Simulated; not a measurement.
# Where V_C-Si_C puts its levels in the gap of C (Fd-3m), part 2 of 2

Aim: at which Fermi levels does V_C-Si_C in C (Fd-3m) change its charge? The model is a cell of 128 host atoms with 1 site emptied and Si put on another atom's site.

Place-levels on PBEsol runs: charge-transition levels and formation energies with image-charge correction and potential alignment at the atomic sites; PAW set soft_1.

So far: The structure; Charge states; Levels against the band edges, PBEsol.

### Step 3. Levels against the band edges, PBEsol (continued)

Levels between the charges placed, in eV above the valence top:

```
        gap (eV)  (+1/0)  (0/−1)  (−1/−2)
PBEsol      4.02    0.05    0.97     2.08
```

Corrections by state:

```
charge  moment (μB)  image terms and alignment (eV)  band filling (eV)  ε used  over the lowest of its charge, as the program ranks them, band filling apart (eV)
    +1          1.0                           0.239                  -    5.87                                                                              0.000
     0          0.0                           0.000                  -       -                                                                              0.000
    −1          1.0                           0.410                  -    5.87                                                                              0.000
    −2          0.0                           1.516                  -    5.87                                                                              0.000
     0          2.0                           0.000                  -       -                                                                              0.000
    −2          2.0                           1.306                  -    5.87                                                                              3.130
```

The charged structures listed were also run neutral, and place-levels reads from each pair, by the potential or the spins, how wide the charge is by which they differ; that can be the carrier of either run.

```
charge  rms radius (Å)  spread where it is widest against the cell (Å)  wide from (Å)  reading
    +1             2.9                                            1.72           1.42     wide
    −1             2.8                                            1.65           1.42     wide
    −2             2.6                                            1.52           1.42     wide
```

The neutral runs of these pairs need not share the spin of the lowest neutral state, and very wide values only mean spread over the cell.

From the program's caveats on the states, each cut to its opening words:

- charge +1 (1 μB): it parts from the run at its places by a charge that spreads by about 1.7 Å along one vector (1.4 Å or more is wide), by its potential at epsilon 5.87, taken [...]
- charge −1 (1 μB): how wide its charge is, is not read beside other atoms or cores, and a band state would take no correction
- charge −1 (1 μB): its moments are held at its close (magnetization.spin_locking), by a field of 0.011 eV a Bohr magneton, and its energy and levels are of the state that this [...]
- charge −2: it parts from the run at its places by a charge that spreads by about 1.5 Å along one vector (1.4 Å or more is wide), by its potential at epsilon 5.87, taken [...]
- charge 0 (2 μB): its moments are held at its close (magnetization.spin_locking), by a field of 0.075 eV a Bohr magneton, and its energy and levels are of the state that this [...]
- charge −2 (2 μB): it parts from the run at its places by a charge that spreads by about 2.3 Å along one vector (1.4 Å or more is wide), by its potential at epsilon 5.87, taken [...]
- charge −2 (2 μB): its moments are held at its close (magnetization.spin_locking), by a field of 1.756 eV a Bohr magneton, and its energy and levels are of the state that this [...]

Chemical potentials of the elements' reference phases, run alike. Formation energy by charge state (elemental references; gap 4.02 eV):

```
charge  at valence top (eV)  at conduction bottom (eV)  correction included (eV)
    +1                 5.62                       9.64                      0.24
     0                 5.66                       5.66                      0.00
    −1                 6.63                       2.61                      0.41
    −2                 8.72                       0.68                      1.52
```

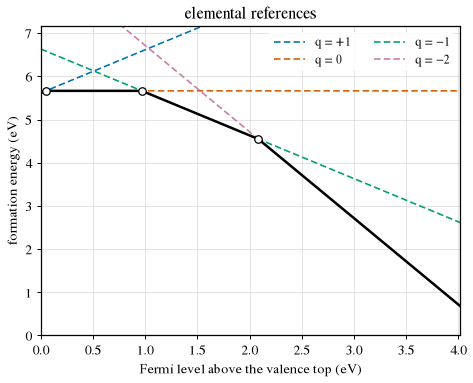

Formation energy against Fermi level; the thick line follows the lowest charge state and circles mark the transition levels.

### Step 4. Effect of the sampling

The relaxations' own energies give the levels at their sampling, for comparison.

levels.relax_mesh.yaml reads:

```yaml
host:
  run: host.relax.run
states: [qm2.relax.run, qm2_M2.relax.run, qm1_M1.relax.run, q0.relax.run, q0_M2.relax.run, qp1_M1.relax.run]
chemical_potentials:
  C:
    energy: -246.668769
    dataset: "<sha256 of the dataset>"
  Si:
    energy: -621.49341
    dataset: <sha256 of the dataset>
```

Launch:

```sh
dft place-levels levels.relax_mesh.yaml -- --threads 4 --pin off --max-ram 15073MiB
```

Output:

```text
(+1/0) 0.249 eV above the valence edge, 3.762 eV under the conduction edge
(0/-1) 1.145 eV above the valence edge, 2.866 eV under the conduction edge
(-1/-2) 2.253 eV above the valence edge, 1.758 eV under the conduction edge
formation energy of charge +1: +4.932 eV with the Fermi level at the valence edge
formation energy of charge 0: +5.180 eV with the Fermi level at the valence edge
formation energy of charge -1: +6.325 eV with the Fermi level at the valence edge
formation energy of charge -2: +8.578 eV with the Fermi level at the valence edge
  edges by pbesol, gap 4.011 eV; the host is sampled to repeats of 10.05 Å
[... the lines on each state left out ...]
```

The job ended after 0.27 s (4 threads of Arm Neoverse V2, shared host).

Levels between neighbouring charges, in eV above the valence top:

```
                        gap (eV)  (+1/0)  (0/−1)  (−1/−2)
one point at (¼, ¼, ¼)      4.01    0.25    1.15     2.25
  a 2×2×2 shifted mesh      4.02    0.05    0.97     2.08
```

Going from one point at (¼, ¼, ¼) to a 2×2×2 shifted mesh moves the levels that carry no band-filling term by up to 0.20 eV and formation energies against the elements by up to 0.68 eV.

### Step 5. Summary of results

```yaml
gap_of_the_host: 4.02 eV (PBEsol)
level_plus_1_over_0: 0.05 eV above the valence top
level_0_minus_1: 0.97 eV above the valence top
level_minus_1_minus_2: 2.08 eV above the valence top
lowest_of_the_charges_placed_just_above_the_valence_top_0p02_ev: +1
lowest_of_the_charges_placed_just_below_the_conduction_bottom_0p02_ev: −2
lowest_formation_energy_at_mid_gap_of_the_charges_run_elemental_references: 4.62 eV
standing_of_these_levels: doubtful, see below
```

What this shows: Of the charges placed (−2, −1, 0 and +1), the lowest changes at 0.05 eV (+1/0), 0.97 eV (0/−1) and 2.08 eV (−1/−2) above the valence top, in a gap of 4.02 eV. A neutral run at a charged structure lies 0.02 eV below the neutral state placed. Unless it holds a band carrier, charge 0 isn't at its lowest here, and with that energy the steps would read (+1/0) 0.03 eV and (0/−1) 0.99 eV, which can change which charges are lowest. (+1/0) lies nearer to a band edge than the share of the finite-size correction in it (0.24 eV), and that correction holds for a localised charge alone. (+1/0) lies 0.05 eV from a band edge, less than the doubt on such levels. Charges above +1 and below −2 were not placed, so these runs say nothing of levels that involve them. States placed: +1 at 1 μB; 0 at 0 μB and 2 μB; −1 at 1 μB; −2 at 0 μB and 2 μB. Other spin states or structures, where not listed, weren't placed. Corrections reach 1.5 eV, so the cell is small for these charges and their levels are rough. Si is taken at its element; compounds, which aren't counted here, bound the chemical potentials and would shift these formation energies. Going from one point at (¼, ¼, ¼) to a 2×2×2 shifted mesh moves the levels that carry no band-filling term by up to 0.20 eV and formation energies against the elements by up to 0.68 eV. Limits: PBEsol makes the gap too small and tends to spread out bound carriers; force components of up to 0.61 eV/Å remain in a run at the final settings.

Comparison with the measured values:

| quantity | measured | PBEsol |
| --- | --- | --- |
| band gap (least gap of the host) (eV) | 5.47 | 4.02 (-1.45 eV) |

Measured values from pmc:11600692 (2024).

**Verdict.** The band gap is off by -1.45 eV: a clear miss. Local and semilocal functionals usually give gaps below the measured ones. Zero-point and thermal motion shift the measured gap.

[Logs are printed without paths, hosts, clocks, repeated set-up lines and the standing remarks that a program may print on its own settings, such as how far it seeks lower states.]

[Hosts, paths, dates, database ids (printed as entryN), source tags and the programs' standing remarks are cut or masked in the printed files.]

[Where a table of states has a column of steps, it counts the stored structures, which are thinned; the runs took as many ionic steps or more.]

[A defect's name tells the site on which it was built; relaxed atoms can leave that site.]

[For some hosts the program warned that the k-mesh of the response run may be too coarse for force constants and the static dielectric constant; such warnings are not shown here.]
